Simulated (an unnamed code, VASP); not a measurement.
# Cross-check of Cr (Chromium) between VASP and the unnamed code

Aim: how closely do two programs agree when they are given the same cell, functional and k mesh?

Calculated with the unnamed code; plane waves, with VASP 6.6.1 beside it; single point at LDA.

## Step 1: The structure

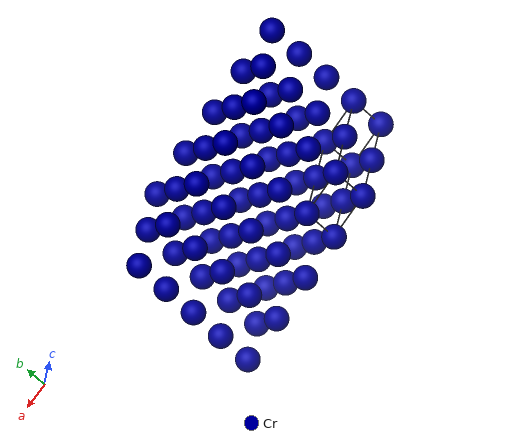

The cell as given, from a free direction (chromium blue). 4×4×1 cells are drawn. Some periodic images of atoms are drawn too.

Coordinates:

```cif
data_structure
_symmetry_space_group_name_H-M 'Im-3m'
_symmetry_Int_Tables_number 229
_cell_length_a 2.8839
_cell_length_b 2.8839
_cell_length_c 2.8839
_cell_angle_alpha 90.000
_cell_angle_beta 90.000
_cell_angle_gamma 90.000
_cell_volume 23.99
loop_
_atom_site_label
_atom_site_type_symbol
_atom_site_symmetry_multiplicity
_atom_site_Wyckoff_symbol
_atom_site_fract_x
_atom_site_fract_y
_atom_site_fract_z
_atom_site_occupancy
Cr1 Cr 2 a 0.00000 0.00000 0.00000 1
```

## Step 2: VASP: single point, LDA

With cell and atoms fixed, the geometry can't cause a difference; cores, projectors, grids and the points listed under the comparison can.

Lines of VASP's logs that name or quote its potential files are left out.

The input, INCAR:

```
SYSTEM = Cr
PREC = Accurate
ENCUT = 400
EDIFF = 1E-06
NELM = 100
ISMEAR = -1
SIGMA = 0.05
LREAL = .FALSE.
ALGO = Normal
GGA = CA
NBANDS = 19
ISPIN = 2
MAGMOM = 3 -3
LASPH = .TRUE.
LMAXMIX = 4
LORBIT = 11
LWAVE = .FALSE.
LCHARG = .FALSE.
KPAR = 4
ISIF = 2
```

The input, POSCAR:

```
Cr
1.0
   -1.4419500000      1.4419500000      1.4419500000
    1.4419500000     -1.4419500000      1.4419500000
    2.8839000000      2.8839000000     -2.8839000000
Cr
2
Direct
    0.0000000000      0.0000000000      0.0000000000
    0.0000000000      0.0000000000      0.5000000000
```

The input, KPOINTS:

```
Automatic mesh
0
Gamma
11 11 11
0 0 0
```

PAW data sets: Cr_pv (PBE family, release 64).

Launch:

```console
> mpirun -np 4 vasp_std
```

Numbers of over 12 decimals in the logs are rounded to 6 here.

Output:

```text
[banner, memory and clock lines left out]
running    4 mpi-ranks, on    1 nodes
 distrk:  each k-point on    1 cores,    4 groups
 distr:  one band on    1 cores,    1 groups

 POSCAR found type information on POSCAR Cr
 POSCAR found :  1 types and       2 ions
|                                                                             |
|               ----> ADVICE to this user running VASP <----                  |
|                                                                             |
|     You enforced a specific xc type in the INCAR file but a different       |
|     [... a line on the potential file left out ...]
|     I HOPE YOU KNOW WHAT YOU ARE DOING!                                     |
|                                                                             |

 LDA part: xc-table for (Slater(with rela. corr.)+CA(PZ))
 , standard interpolation
 POSCAR, INCAR and KPOINTS ok, starting setup
 FFT: planning ... GRIDC
 FFT: planning ... GRID_SOFT
 FFT: planning ... GRID
 WAVECAR not read
 entering main loop
       N       E                     dE             d eps       ncg     rms          rms(c)
DAV:   1     0.208420012717E+03    0.20842E+03   -0.12055E+04 16544   0.128E+03
DAV:   2    -0.160240373542E+02   -0.22444E+03   -0.21951E+03 16607   0.398E+02
DAV:   3    -0.231109011222E+02   -0.70869E+01   -0.69939E+01 17600   0.854E+01
DAV:   4    -0.232193407504E+02   -0.10844E+00   -0.10816E+00 22184   0.949E+00
DAV:   5    -0.232212960495E+02   -0.19553E-02   -0.19435E-02 18370   0.118E+00    0.246E+01
DAV:   6    -0.208500513807E+02    0.23712E+01   -0.19512E+01 16917   0.473E+01    0.790E+00
DAV:   7    -0.210910586195E+02   -0.24101E+00   -0.75772E-01 17514   0.649E+00    0.456E+00
DAV:   8    -0.211001732171E+02   -0.91146E-02   -0.49679E-02 19094   0.229E+00    0.162E+00
DAV:   9    -0.210982811190E+02    0.18921E-02   -0.16045E-01 19785   0.368E+00    0.332E-01
DAV:  10    -0.210991245018E+02   -0.84338E-03   -0.56948E-03 17431   0.634E-01    0.881E-02
DAV:  11    -0.210991732619E+02   -0.48760E-04   -0.19465E-04 24027   0.129E-01    0.476E-02
DAV:  12    -0.210991947506E+02   -0.21489E-04   -0.98084E-05 20496   0.102E-01    0.181E-02
DAV:  13    -0.210991974192E+02   -0.26686E-05   -0.18179E-05 19641   0.390E-02    0.442E-03
DAV:  14    -0.210991974998E+02   -0.80549E-07   -0.76648E-07  9916   0.988E-03
   1 F= -.21099197E+02 E0= -.21090706E+02  d E =-.169839E-01  mag=     0.0000
```

Parts of OUTCAR (step 2):

```text
ion  position               nearest neighbor table
   1  0.000  0.000  0.000-   2 2.50   2 2.50   2 2.50   2 2.50   2 2.88   2 2.88   2 2.88   2 2.88

  LATTYP: Found a base centered orthorhombic cell.
 ALAT       =     2.8839000000
 B/A-ratio  =     1.4142135624
 C/A-ratio  =     1.4142135624

 Subroutine GETGRP returns: Found  8 space group operations
 (whereof  8 operations were pure point group operations)

The static configuration has the point symmetry D_2h.

 Found    216 irreducible k-points:

   k-points           NKPTS =    216   k-points in BZ     NKDIM =    216   number of bands    NBANDS=     19

   dimension x,y,z NGX =    16 NGY =   16 NGZ =   36
   dimension x,y,z NGXF=    32 NGYF=   32 NGZF=   72

   ENCUT  =  400.0 eV  29.40 Ry    5.42 a.u.   4.07  4.07  8.15*2*pi/ulx,y,z

   NELECT =      24.0000    total number of electrons

 k-points in reciprocal lattice and weights: Automatic mesh
   0.00000000  0.00000000  0.00000000       0.001
   0.09090909  0.00000000  0.00000000       0.006
   0.18181818  0.00000000  0.00000000       0.006
   0.27272727  0.00000000  0.00000000       0.006
   0.36363636  0.00000000  0.00000000       0.006
   0.45454545  0.00000000  0.00000000       0.006
   0.09090909  0.09090909  0.00000000       0.003
   0.18181818  0.09090909 -0.00000000       0.006
   0.27272727  0.09090909  0.00000000       0.006
[...]
-0.09090909 -0.36363636  0.45454545       0.003
  -0.18181818 -0.27272727  0.45454545       0.003

 average (electrostatic) potential at core
       1 -66.0602       2 -66.0602

 E-fermi :  10.0873

 spin component 1
 k-point     1 :       0.0000    0.0000    0.0000
  band No.  band energies     occupation
    ...
      8       5.8445      1.00000
      9       7.7603      1.00000
     10       9.2232      1.00000
     11       9.2234      1.00000
     12       9.2269      1.00000
     13      11.1222      0.00000
     14      11.1248      0.00000
     15      11.1376      0.00000
     16      11.2134      0.00000
     17      11.4364      0.00000
    ...

 k-point     2 :       0.0909    0.0000    0.0000
  band No.  band energies     occupation
    ...
      9       7.8207      1.00000
     10       9.0944      1.00000
     11       9.1995      1.00000
     12       9.4581      1.00000
     13      10.0752      0.56062
     14      10.9881      0.00000
     15      11.0968      0.00000
     16      11.1342      0.00000
     17      11.7286      0.00000
     18      13.4443      0.00000
    ...

 k-point     3 :       0.1818    0.0000    0.0000
  band No.  band energies     occupation
    ...
      8       6.5881      1.00000
      9       7.8906      1.00000
     10       8.7586      1.00000
     11       8.8912      1.00000
     12       9.0512      1.00000
     13      10.1161      0.36021
     14      10.8067      0.00000
     15      10.9889      0.00000
     16      11.1728      0.00000
     17      11.6278      0.00000
    ...

 k-point     4 :       0.2727    0.0000    0.0000
  band No.  band energies     occupation
    ...
      8       6.8520      1.00000
      9       7.8308      1.00000
     10       8.3453      1.00000
     11       8.5803      1.00000
     12       8.9359      1.00000
     13      10.8612      0.00000
     14      10.9510      0.00000
     15      11.0648      0.00000
     16      11.2511      0.00000
     17      11.5917      0.00000
    ...

 k-point     5 :       0.3636    0.0000    0.0000
  band No.  band energies     occupation
    ...
      8       6.2898      1.00000
      9       7.8697      1.00000
     10       7.9879      1.00000
     11       9.4339      1.00000
     12       9.6236      0.99991
     13      11.0432      0.00000
     14      11.0548      0.00000
     15      11.3524      0.00000
     16      11.6887      0.00000
     17      12.0542      0.00000
    ...

 k-point     6 :       0.4545    0.0000    0.0000
  band No.  band energies     occupation
    ...
      6     -32.2723      1.00000
      7       5.8478      1.00000
      8       5.8966      1.00000
      9       7.7744      1.00000
     10       7.7845      1.00000
     11      10.7324      0.00000
     12      10.8826      0.00000
     13      11.1302      0.00000
     14      11.2007      0.00000
     15      11.4275      0.00000
    ...

  Total       -3.8301501     -3.8301501     -3.7904073      0.0168013      0.0000000      0.0000000
  in kB     -255.8502157   -255.8502157   -253.1954370      1.1223126      0.0000000      0.0000000
  external PRESSURE =    -254.9652895 kB  Pullay stress =       0.0000000 kB

  energy-cutoff  :      400.00
  volume of cell :       23.99
      direct lattice vectors                 reciprocal lattice vectors
    -1.441950000  1.441950000  1.441950000     0.000000000  0.346752661  0.346752661
     1.441950000 -1.441950000  1.441950000     0.346752661  0.000000000  0.346752661
     2.883900000  2.883900000 -2.883900000     0.173376331  0.173376331  0.000000000

 POSITION                                       TOTAL-FORCE (eV/Angst)
 -----------------------------------------------------------------------------------
      0.00000      0.00000      0.00000        -0.000000      0.000000     -0.000000
      1.44195      1.44195     -1.44195         0.000000     -0.000000      0.000000
 -----------------------------------------------------------------------------------
    total drift:                                0.000000      0.000000     -0.000000

  FREE ENERGIE OF THE ION-ELECTRON SYSTEM (eV)
  ---------------------------------------------------
  free  energy   TOTEN  =       -21.0991974998 eV

  energy  without entropy=      -21.0822135573  energy(sigma->0) =      -21.09070553

 total charge
# of ion       s       p       d       tot
------------------------------------------
    1        0.386   6.382   4.199  10.967
    2        0.386   6.382   4.199  10.967
--------------------------------------------------
tot          0.771  12.764   8.399  21.934

 magnetization (x)
# of ion       s       p       d       tot
------------------------------------------
    1       -0.000  -0.000  -0.000  -0.000
    2        0.000   0.000   0.000   0.000
--------------------------------------------------
tot          0.000   0.000   0.000   0.000

[... 1 further part left out ...]
```

The run ends at a pressure of -25.50 GPa.

## Step 3: unnamed code: single point, LDA

The unnamed code runs on its default PAW (the set named soft_2) files.

The same cell, functional (in two slightly different forms), mesh and smearing now go to the unnamed code, which takes its cutoff from its data sets.

The input, input.yaml:

```yaml
crystal:
  lattice:
    - [-1.44195, 1.44195, 1.44195]
    - [1.44195, -1.44195, 1.44195]
    - [2.8839, 2.8839, -2.8839]
  atoms:
    - { symbol: Cr, position: [0.0, 0.0, 0.0], spin: 3.0 }
    - { symbol: Cr, position: [0.0, 0.0, 0.5], spin: -3.0 }
hamiltonian:
  xc: lda
  pseudopotentials: { kind: paw }
magnetization:
  spin_polarized: true
kpoints:
  mp_grid: { grid: [11, 11, 11] }
scf:
  occupations: { method: fermi_dirac, width: 0.05 }
  n_extra_bands: 9
output:
  forces: true
  stress: true
  eigenvalues: true
```

Launch:

```console
> dft run input.yaml --threads 2 --pin off --max-ram 4608MiB --backend cpu --events-out ev --progress --plain --runs-dir out
```

Output:

```text
scf.n_extra_bands = 9 over 14 filled bands (N_el = 28.0): the run solves 23 bands
Engine: dft, aarch64-unknown-linux-gnu
Pseudopotentials: kind: paw
Pseudopotential: Cr, paw, valence charge 14, recommended cutoff 420 eV (normal), Cr.paw
Functional definition: SPW92
  exchange = slater_x
  correlation = pw_c
Crystal: 2 atoms, lattice volume = 23.985 Å³
Basis set: ecut = 420 eV, 459 PW (Γ)
Bands: 23, of which v1, the nominal top of the filled ones, is band 14 counted from 1 (13 counted from 0)
Symmetry: 8 space group operations
Space group: Cmmm (ITA 65), of the structure as read, at distance tolerance 2.9e-5 Å
Magnetic group: BNS 65.490 (UNI 588), of the structure as read, at distance tolerance 2.9e-5 Å
k-points: 216 of 1331
Non-local potential: Cr, projectors of the file, l = 0: 3, l = 1: 2, l = 2: 3, l = 3: 1
PAW form: soft (Blöchl's): semilocal exchange-correlation on the pseudo side does not see the compensation charge
PAW frozen core: Cr, regenerated for the run's functional, and the local potential with it (the file was generated under x = pbe(κ = 0.804, μ = 0.219515), c = pbe(β = 0.066725))
PAW one-centre angular grid: Cr, 590 points (default); XC on 64 Gauss nodes
Initial density: superposition of atomic densities (chi_scale 0.1, normalization cell)
Starting moments: Σ|m| = 6 μB on 2 of 2 sites
Starting magnetic order: antiferromagnet; a translation exchanges its spin sublattices: spin-degenerate at every k-point
Initial wavefunctions: pseudopotential atomic-orbital guess
Functional: x = slater, c = lda
SCF iter   1: F=—  HF=-6653.616276 eV  |F-HF|=—  |Δ(HF+E_count)|=         —  Δρ=2.56e-1 (↑2.56e-1 ↓2.56e-1)  dr2=1.25e1  dr2_m=1.09e1  M=0.000 μB ∫|m|=0.352 μB  β_m=0.30  ethr=3.10e-3  ⟨swp⟩=4.2  Hψ=17147  notcnv=0  defer=7
Mixer restart at iter 1: flushing history
preconditioner: auto → none  [metal: Δε(μ)=0.012 eV  Ē_g=8.961 eV  σ=0.050 eV  W_gap=0.06  n_scr=6 (ndim 8)  ℏωp=26.3 eV  f_vac=0.000  D(μ)=1.62/eV (n_scr^D=22)  sad-step TF]
SCF iter   2: F=—  HF=-6648.342494 eV  |F-HF|=—  |Δ(HF+E_count)|=    5.27e0  Δρ=1.66e-1 (↑1.66e-1 ↓1.66e-1)  dr2=3.73e0  dr2_m=5.05e0  M=0.000 μB ∫|m|=0.427 μB  β_m=0.54  ethr=3.10e-3  ⟨swp⟩=2.0  Hψ=10627  notcnv=0  defer=603
SCF iter   3: F=—  HF=-6645.971755 eV  |F-HF|=—  |Δ(HF+E_count)|=    2.37e0  Δρ=3.80e-2 (↑3.80e-2 ↓3.80e-2)  dr2=2.42e-1  dr2_m=2.57e-1  M=0.000 μB ∫|m|=0.243 μB  β_m=0.60  ethr=3.10e-3  ⟨swp⟩=2.1  Hψ=8142  notcnv=0  defer=574
SCF iter   4: F=—  HF=-6645.911943 eV  |F-HF|=—  |Δ(HF+E_count)|=   5.98e-2  Δρ=8.12e-3 (↑8.12e-3 ↓8.12e-3)  dr2=2.65e-2  dr2_m=5.45e-3  M=0.000 μB ∫|m|=0.068 μB  β_m=0.69  ethr=8.64e-4  ⟨swp⟩=2.9  Hψ=10124  notcnv=0  defer=469
SCF iter   5: F=—  HF=-6645.932515 eV  |F-HF|=—  |Δ(HF+E_count)|=   2.06e-2  Δρ=2.39e-3 (↑2.39e-3 ↓2.39e-3)  dr2=3.33e-3  dr2_m=3.26e-4  M=0.000 μB ∫|m|=0.023 μB  β_m=0.85  ethr=9.48e-5  ⟨swp⟩=2.2  Hψ=8020  notcnv=0  defer=454
SCF iter   6: F=—  HF=-6645.935184 eV  |F-HF|=—  |Δ(HF+E_count)|=   2.67e-3  Δρ=8.44e-4 (↑8.44e-4 ↓8.44e-4)  dr2=9.07e-5  dr2_m=1.27e-4  M=0.000 μB ∫|m|=0.005 μB  β_m=0.76  ethr=1.19e-5  ⟨swp⟩=2.0  Hψ=7079  notcnv=0  defer=454
SCF iter   7: F=—  HF=-6645.935156 eV  |F-HF|=—  |Δ(HF+E_count)|=   2.74e-5  Δρ=2.65e-4 (↑2.65e-4 ↓2.65e-4)  dr2=2.25e-6  dr2_m=1.48e-5  M=0.000 μB ∫|m|=0.002 μB  β_m=0.88  ethr=3.24e-7  ⟨swp⟩=2.7  Hψ=7970  notcnv=0  defer=454
SCF iter   8: F=—  HF=-6645.935156 eV  |F-HF|=—  |Δ(HF+E_count)|=   1.27e-7  Δρ=1.24e-5 (↑1.24e-5 ↓1.24e-5)  dr2=6.96e-8  dr2_m=1.02e-8  M=0.000 μB ∫|m|=0.000 μB  β_m=0.90  ethr=8.03e-9  ⟨swp⟩=2.4  Hψ=7473  notcnv=0  defer=454
SCF iter   9: F=—  HF=-6645.935156 eV  |F-HF|=—  |Δ(HF+E_count)|=   3.17e-8  Δρ=7.72e-6 (↑7.72e-6 ↓7.72e-6)  dr2=8.10e-9  dr2_m=1.07e-8  M=0.000 μB ∫|m|=0.000 μB  β_m=0.88  ethr=2.49e-10  ⟨swp⟩=2.8  Hψ=7707  notcnv=0  defer=454
SCF iter  10: F=—  HF=-6645.935156 eV  |F-HF|=—  |Δ(HF+E_count)|=  1.64e-11  Δρ=1.13e-6 (↑1.13e-6 ↓1.13e-6)  dr2=2.98e-10  dr2_m=1.90e-10  M=0.000 μB ∫|m|=0.000 μB  β_m=0.94  ethr=2.89e-11  ⟨swp⟩=2.2  Hψ=6380  notcnv=0  defer=454
SCF iter  11: F=-6645.935156 eV  HF=-6645.935156 eV  |F-HF|=9.09e-13  |Δ(HF+E_count)|=  1.55e-11  Δρ=4.28e-8 (↑4.28e-8 ↓4.28e-8)  dr2=8.18e-13  dr2_m=4.93e-14  M=0.000 μB ∫|m|=0.000 μB  ethr=1.06e-12  ⟨swp⟩=5.0  Hψ=17797  notcnv=0
SCF 1 converged in 11 iterations: F = -6645.935156 eV  dr2 = 8.18e-13
  greatest PAW one-centre occupation: 1.000 electrons in one spin orbital (limit 2), on the Cr atom at site 1 (counted from 0), in its partial waves of l = 0
WARN: the starting moments were not kept: the SCF closed with an absolute magnetisation of 5.7e-7 μB, where they sum to 6 μB in size (2 sites). That is at most 0.1 of that sum. Measured as dr2_m measures the in/out step, that magnetisation stands 1.2e-13 eV from none, at or under the dr2_threshold of 1.0e-7 eV: it is no larger than a step whose dr2_m would equal this threshold. The system may hold no moment; this SCF [...]
SCF converged after 11 iterations
Magnetization: 0.0000 μB (14.0000 up, 14.0000 down)
Absolute magnetization: 0.0000 μB (∫|ρ↑−ρ↓|, with the PAW one-centre terms)
Spin contamination: 0.0000 ħ² per cell (⟨S²⟩ above its minimum at these occupations)
Per-site moments (μB) at R_I (Å): [(-2.46972375902824e-7, 1.030231), (2.46972375902824e-7, 1.030231)]
Free energy (F): -6645.935156 eV
Harris-Foulkes:  -6645.935156 eV  (|F-HF|=9.09e-13)
Internal energy: -6645.918177 eV  (E = F + TS)
E sigma→0 (E₀):  -6645.926667 eV
Entropy (-TS):   -0.016979 eV (-8.490 meV/atom)
Fermi energy:    18.250539 eV
--- Per-component energies (eV) ---
  E_band       = -314.678444
  E_kinetic    = 685.027470
  E_local      = -2424.036296  (includes V_loc(G=0)·N_el)
  E_nonlocal   = 165.416062
  E_hartree    = 1046.792779
  E_xc         = -277.612751
  E_vxc        = -356.086038  (∫ρ·V_xc dr)
  E_paw        = -2280.698357  (= ΣΔE_a)
  E_vpaw       = -478.585891  (= ΣTr[D̂ρ^β])
  E_aug_tail   = 0.000725  (compensation charges beyond the density's cutoff)
  E_ewald      = -3561.538060
  E_core_change = 0.730249  (= ΣΔE_core)
  E_smearing   = -0.016979  (= −TS)
  E_closure    = 0.000000  (closes the sum)
  Σ components = -6645.935156   (vs F -6645.935156, Δ=0.00e0)
--- Forces (eV/Å), atoms counted from 1 ---
  atom   1  Cr    -0.00000000    -0.00000000    -0.00000000
  atom   2  Cr     0.00000000     0.00000000     0.00000000
  max |Σ_I F_I| component: 4.42e-29 eV/Å
--- Stress (GPa, compression-positive) ---
      -24.450337       0.153146       0.000000
        0.153146     -24.450337       0.000000
        0.000000      -0.000000     -24.194848
  P = ⅓ Tr σ = -24.3652 GPa (-243.652 kbar)
--- Band table (eV; the first three rows and the last of 432) ---
  k-point 0 ↑: bands = [... 10 lower, 15.9118, 17.3842, 17.3844, 17.3878, 19.2949, 19.2974, 19.3092, 19.3324, ... 5 higher]
  k-point 1 ↑: bands = [... 10 lower, 15.9386, 17.3541, 17.3796, 17.4437, 19.0130, 19.2593, 19.2974, 19.3630, ... 5 higher]
  k-point 2 ↑: bands = [... 10 lower, 16.0173, 17.2570, 17.3582, 17.6194, 18.4132, 19.1621, 19.3053, 19.3136, ... 5 higher]
  k-point 215 ↓: bands = [... 10 lower, 15.3132, 15.8062, 17.5079, 18.1223, 18.5326, 18.7376, 20.6703, 20.7277, ... 5 higher]
```

It took 19 s on 2 threads of Arm Neoverse N1, shared host; peak memory 0.53 GiB; 37 s of CPU time.

The run ends at a pressure of -24.37 GPa.

## Step 4: Comparison

Known differences besides the PAW data sets themselves: the two LDA forms differ slightly; the data sets hold 28 valence electrons in the unnamed code (default PAW (the set named soft_2) files) and 24 in VASP; the cutoff is 420 eV in the unnamed code and 400 eV in VASP; the unnamed code makes its cores anew for this functional, VASP keeps those of its PBE data sets. Total energies have different zeros and are not compared.

The two programs side by side:

```csv
quantity,unnamed code,VASP,difference
pressure (GPa),-24.37,-25.50,+1.13
```

The unnamed code's pressure holds a Pulay correction of 0.15 GPa; VASP's holds none.

## Step 5: What came out

| Quantity | Value |
| --- | --- |
| difference in pressure (single point, LDA) | 1.1 GPa |

In words: The difference in pressure is 1.1 GPa (single point, LDA), beyond the 1 GPa picked in this series as the mark of a large difference. 1 further run on this material is not shown. How closely two codes agree says nothing of how well the functional describes the real material.

[Lines on the potential files, build, host, timing and source positions are cut from VASP's logs without a mark.]

[Logs are printed without paths, hosts, clocks, repeated set-up lines and the standing remarks that a program may print on its own settings, such as how far it seeks lower states.]

[Hosts, paths, dates, database ids (printed as entryN), source tags and the programs' standing remarks are cut or masked in the printed files.]
